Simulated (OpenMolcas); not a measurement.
# Tc²⁺ among point charges: CASSCF and CASPT2 levels and susceptibility

Aim: the splitting of the states of Tc²⁺ in the field of 4 point charges, its lowest levels with spin-orbit coupling and its magnetic susceptibility.

The numbers are computed with OpenMolcas 26.06 (state-averaged CASSCF and CASPT2, spin-orbit coupling by RASSI with atomic mean-field integrals), except any that are marked as measured or tabulated.

### 1 What is computed

```
Species                           : Tc²⁺ (technetium, Z = 43, 41 electrons)
Basis                             : ANO-RCC-VDZP [6s5p3d1f], 43 functions
Scalar Hamiltonian                : DKH2, point nucleus
Inactive shells                   : 1s 2s 2p 3s 3p 3d 4s 4p
Active space                      : 5 electrons in 5 orbitals (4d)
Some configurations of this space : 4d⁵
Orbitals                          : optimised for each spin and parity, averaged over all roots
```

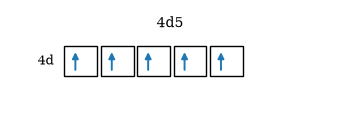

Occupation of the outer shells (arrows by Hund's rule).

The ion sits among 4 point charges of -2 e arranged as a tetrahedron (Td), 2.11 Å from the ion.

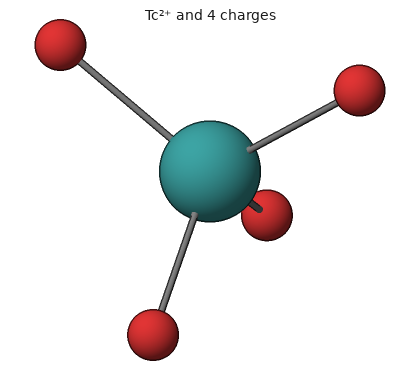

The ion and the point charges (red).

Each step is its own input file, run in one work folder so that later steps find the files of earlier ones. Labels, J, g values, rates, χT and fits are worked out afterwards by a script from the matrices that RASSI stores.

### 2 One- and two-electron integrals

Contents of a.inp:

```
&GATEWAY
Coord
1

Tc 0.0 0.0 0.0
Basis=ANO-RCC-VDZP
Group=NoSym
NoMove
AngMom=0.0 0.0 0.0
AMFI
XField
4 Angstrom 0
1.218209 1.218209 1.218209 -2.000000
1.218209 -1.218209 -1.218209 -2.000000
-1.218209 1.218209 -1.218209 -2.000000
-1.218209 -1.218209 1.218209 -2.000000
&SEWARD
```

On the command line:

```bash
> OMP_NUM_THREADS=1 MOLCAS_MEM=1689 MOLCAS_PROJECT=a pymolcas a.inp > a.log
```

Log:

```text
Basis set label: TC.ANO-RCC...6S5P3D1F.

      Electronic valence basis set:
      ------------------
      Associated Effective Charge  43.000000 au
      Associated Actual Charge     43.000000 au
      Nuclear Model: Point charge

      Shell  nPrim  nBasis  Cartesian Spherical Contaminant
         s      21       6        X
         p      18       5        X
         d      13       3                 X
         f       6       1                 X
                  Relativistic Douglas-Kroll-Hess integrals:
                    - DKH order of Hamiltonian: 2
                    - DKH order of Properties : 0
                  Atomic mean-field integrals
```

### 3 Reference wave functions, sextets, 1 root

Contents of a.inp:

```
&RASSCF
FileOrb=start.orb
Symmetry=1
Spin=6
nActEl=5 0 0
Inactive=18
Ras2=5
CIRoot=1 1 1
SDav=1
CIMx=300
Iter=120 100
PrWF=0.3
OrbListing=Nothing
MaxOrb=0
>>> COPY $Project.JobIph JOB001
```

start.orb holds the contracted functions of the basis, ordered by shell, or the orbitals of the step before.

Log, shortened:

```text
[...]
      Number of active orbitals                  5
[...]
      Spin quantum number                      2.5
[...]
      Active orbitals                            5
[...]
      Number of CSFs                             1
      Number of root(s) required                 1
[...]
      Convergence after 11 iterations
[...]
      Natural orbitals and occupation numbers for root  1
      sym 1:   1.000000   1.000000   1.000000   1.000000   1.000000
::    RASSCF root number  1 Total energy:  -4285.81358286
```

### 4 Reference wave functions, quartets, 24 roots

Contents of a.inp:

```
&RASSCF
FileOrb=start.orb
Symmetry=1
Spin=4
nActEl=5 0 0
Inactive=18
Ras2=5
CIRoot=24 24 1
SDav=24
CIMx=300
Iter=120 100
PrWF=0.3
OrbListing=Nothing
MaxOrb=0
>>> COPY $Project.JobIph JOB002
```

Log, shortened:

```text
[...]
      Number of active orbitals                  5
[...]
      Spin quantum number                      1.5
[...]
      Active orbitals                            5
[...]
      Number of CSFs                            24
      Number of root(s) required                24
[...]
      Convergence after  9 iterations
[...]
      Natural orbitals and occupation numbers for root  1
      sym 1:   0.905815   0.340843   1.666033   0.984930   1.102380
      Natural orbitals and occupation numbers for root  2
      sym 1:   0.359450   0.884476   1.121235   0.987141   1.647698
      Natural orbitals and occupation numbers for root  3
      sym 1:   0.974021   0.986944   1.727446   0.274536   1.037053
::    RASSCF root number  1 Total energy:  -4285.71298903
::    RASSCF root number  2 Total energy:  -4285.71298903
::    RASSCF root number  3 Total energy:  -4285.71298903
[...]
::    RASSCF root number 21 Total energy:  -4285.63688701
::    RASSCF root number 22 Total energy:  -4285.63634618
::    RASSCF root number 23 Total energy:  -4285.63634618
::    RASSCF root number 24 Total energy:  -4285.63634618
```

### 5 CASSCF: doublets, 75 roots

Contents of a.inp:

```
&RASSCF
FileOrb=start.orb
Symmetry=1
Spin=2
nActEl=5 0 0
Inactive=18
Ras2=5
CIRoot=75 75 1
SDav=75
CIMx=300
Iter=120 100
PrWF=0.3
OrbListing=Nothing
MaxOrb=0
>>> COPY $Project.JobIph JOB003
```

On the command line:

```bash
> OMP_NUM_THREADS=1 MOLCAS_MEM=1689 MOLCAS_PROJECT=a pymolcas a.inp > a.log
```

Log, shortened:

```text
[...]
      Number of active orbitals                  5
[...]
      Spin quantum number                      0.5
[...]
      Active orbitals                            5
[...]
      Number of CSFs                            75
      Number of root(s) required                75
[...]
      Convergence after  9 iterations
[...]
      Natural orbitals and occupation numbers for root  1
      sym 1:   0.313619   0.312388   1.690712   0.996150   1.687132
      Natural orbitals and occupation numbers for root  2
      sym 1:   0.972767   0.325004   1.657041   0.339071   1.706117
      Natural orbitals and occupation numbers for root  3
      sym 1:   0.976234   0.321537   1.702297   0.336535   1.663397
::    RASSCF root number  1 Total energy:  -4285.67041053
::    RASSCF root number  2 Total energy:  -4285.67041053
::    RASSCF root number  3 Total energy:  -4285.67041053
[...]
::    RASSCF root number 27 Total energy:  -4285.62922552
::    RASSCF root number 28 Total energy:  -4285.62922552
::    RASSCF root number 29 Total energy:  -4285.62777451
::    RASSCF root number 30 Total energy:  -4285.62619763
```

### 6 RASSI: spin-orbit coupling between the states

Contents of a.inp:

```
&RASSI
NrOfJobIphs=3 1 24 75
1
1 2 3 4 5 6 7 8 9 10 11 12 13 14 15 16 17 18 19 20 21 22 23 24
1 2 3 4 5 6 7 8 9 10 11 12 13 14 15 16 17 18 19 20 21 22 23 24 25 26 27
28 29 30 31 32 33 34 35 36 37 38 39 40 41 42 43 44 45 46 47 48 49 50 51
52 53 54 55 56 57 58 59 60 61 62 63 64 65 66 67 68 69 70 71 72 73 74 75
IphNames
JOB001
JOB002
JOB003
EJob
SpinOrbit
DIPRint=1.0
SOCoupling=1000.0
Subsets=2
Property=9
'ANGMOM' 1 'ANGMOM' 2 'ANGMOM' 3 'MLTPL  1' 1 'MLTPL  1' 2 'MLTPL  1' 3
'AMFI' 1 'AMFI' 2 'AMFI' 3
SOProperty=3
'ANGMOM' 1 'ANGMOM' 2 'ANGMOM' 3
```

Log, shortened:

```text
SPIN-FREE ENERGIES:
  (Shifted by EMIN (a.u.) =      -4285.8135828609)
 SF State       Relative EMIN(au)   Rel lowest level(eV)    D:o, cm**(-1)      L_eff
     1             0.0000000000        0.0000000000              0.0000         0.0
     2             0.1005938286        2.7372975251          22077.7935         3.5
     3             0.1005938286        2.7372975251          22077.7935         3.5
     4             0.1005938286        2.7372975251          22077.7935         3.5
     5             0.1030390567        2.8038355701          22614.4590         3.8
     6             0.1030390567        2.8038355701          22614.4590         3.8
     7             0.1030390567        2.8038355701          22614.4590         3.8
     8             0.1049912382        2.8569571353          23042.9133         3.9
     9             0.1070970323        2.9142587121          23505.0817         3.9
    10             0.1070970323        2.9142587121          23505.0817         3.9
[...]
Eigenvalues of complex Hamiltonian:
   -----------------------------------
  (Shifted by EMIN (a.u.) =      -4285.8135828609)
 SO State       Relative EMIN(au)   Rel lowest level(eV)    D:o, cm**(-1)     J-value
     1            -0.0005767551        0.0000000000              0.0000         2.0
     2            -0.0005767551        0.0000000000              0.0000         2.0
     3            -0.0005765177        0.0000064598              0.0521         2.0
     4            -0.0005765177        0.0000064598              0.0521         2.2
     5            -0.0005765177        0.0000064598              0.0521         1.7
     6            -0.0005765177        0.0000064598              0.0521         1.8
     7             0.0994886617        2.7229187075          21961.8205         3.2
     8             0.0994886617        2.7229187075          21961.8205         3.1
     9             0.0994886617        2.7229187075          21961.8205         2.4
    10             0.0994886617        2.7229187075          21961.8205         2.6
    11             0.0997925227        2.7311871869          22028.5103         3.2
[...]
```

Time for these steps: 27 s (1 thread of Arm Neoverse V1, shared host).

States without spin-orbit coupling:

| state | degeneracy | E (cm-1) | free-ion L (%) |
| --- | --- | --- | --- |
| 6A1 | 1 | 0 | S (100) |
| 4T1 | 3 | 22078 | G (81) |
| 4T2 | 3 | 22614 | G (99) |
| 4A1 | 1 | 23043 | G (100) |
| 4E | 2 | 23505 | G (100) |
| 4T2 | 3 | 27612 | D (96) |
| 4T1 | 3 | 28316 | P (81) |
| 4E | 2 | 28913 | D (100) |
| 2T2 | 3 | 31423 | I (72) |
| 2A2 | 1 | 31828 | I (83) |
| 2T1 | 3 | 32331 | I (89) |
| 2T2 | 3 | 32822 | I (94) |
| 2E | 2 | 32974 | I (92) |
| 2A1 | 1 | 33142 | I (100) |
| 2T2 | 3 | 35763 | D (54) |
| 2E | 2 | 37376 | D (71) |
| 4T1 | 3 | 38189 | F (99) |
| 2T1 | 3 | 38514 | F (77) |
| 2A2 | 1 | 38596 | F (83) |
| 4A2 | 1 | 38780 | F (100) |
| 4T2 | 3 | 38899 | F (95) |
| 2T2 | 3 | 39200 | G (36) |
| 2T1 | 3 | 40462 | H (79) |
| 2A1 | 1 | 40780 | G (98) |

With spin-orbit coupling:

| E (cm-1) | Degeneracy | Label | 2S+1 | g |
| --- | --- | --- | --- | --- |
| 0.0 | 2 | Γ7 | 6 | 3.33 3.33 3.33 |
| 0.1 | 4 | Γ8 | 6 |  |
| 21962 | 4 | Γ8 | 4 |  |
| 22029 | 2 | Γ7 | 4 | 2.45 2.45 2.45 |
| 22029 | 2 | Γ6 | 4 | 2.77 2.77 2.77 |
| 22077 | 4 | Γ8 | 4 |  |
| 22532 | 2 | Γ6 | 4 | 3.15 3.15 3.15 |
| 22543 | 4 |  | 4 |  |
| 22668 | 2 | Γ7 | 4 | 1.56 1.56 1.56 |
| 22672 | 4 | Γ8 | 4 |  |
| 23040 | 4 | Γ8 | 4 |  |
| 23487 | 2 | Γ7 | 4 | 1.76 1.76 1.76 |
| 23508 | 4 | Γ8 | 4 |  |
| 23511 | 2 | Γ6 | 4 | 2.22 2.22 2.22 |
| 26876 | 4 | Γ8 | 4 |  |
| 26968 | 2 | Γ7 | 4 | 1.34 1.34 1.34 |
| 27116 | 4 | Γ8 | 4 |  |
| 27568 | 2 | Γ6 | 4 | 0.36 0.36 0.36 |
| 27689 | 2 | Γ7 | 4 | 0.51 0.51 0.51 |
| 28215 | 4 | Γ8 | 4 |  |
| 28491 | 2 | Γ6 | 4 | 0.15 0.15 0.15 |
| 29083 | 2 | Γ6 | 4 | 0.82 0.82 0.82 |
| 29126 | 4 | Γ8 | 4 |  |
| 29468 | 4 | Γ8 | 4 |  |

The table of states holds 24 of 43 computed; the rest, higher up, is left out. Principal g values are given for doublets only; a zero marks a field direction without first-order Zeeman splitting.

Powder χT (cm³ K/mol): 4.38 at 2 K, 4.38 at 5 K, 4.38 at 10 K, 4.38 at 20 K, 4.38 at 50 K, 4.38 at 100 K, 4.38 at 150 K, 4.38 at 200 K, 4.38 at 250 K, 4.38 at 300 K.

A ligand-field fit to the states below 45000 cm-1 gives 10Dq = -2778 cm-1, B = 732 cm-1 and C = 3122 cm-1 (C/B = 4.27), with a deviation of 222 cm-1.

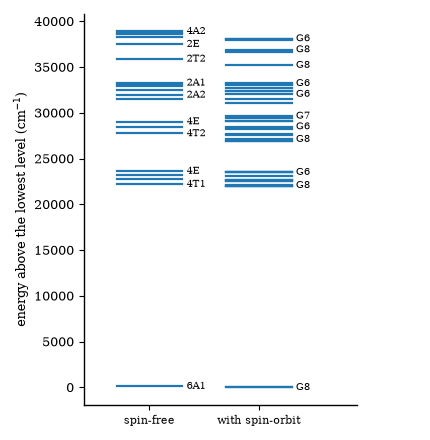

The states in the field without (left) and with (right) spin-orbit coupling.

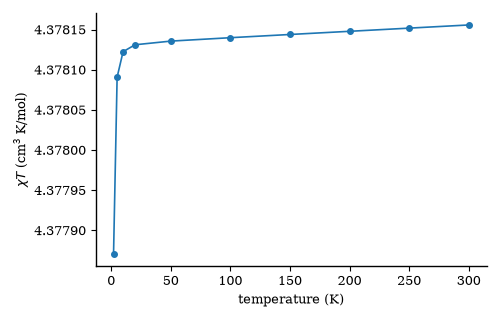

χT against temperature.

(Continued in part 2 of 2.)
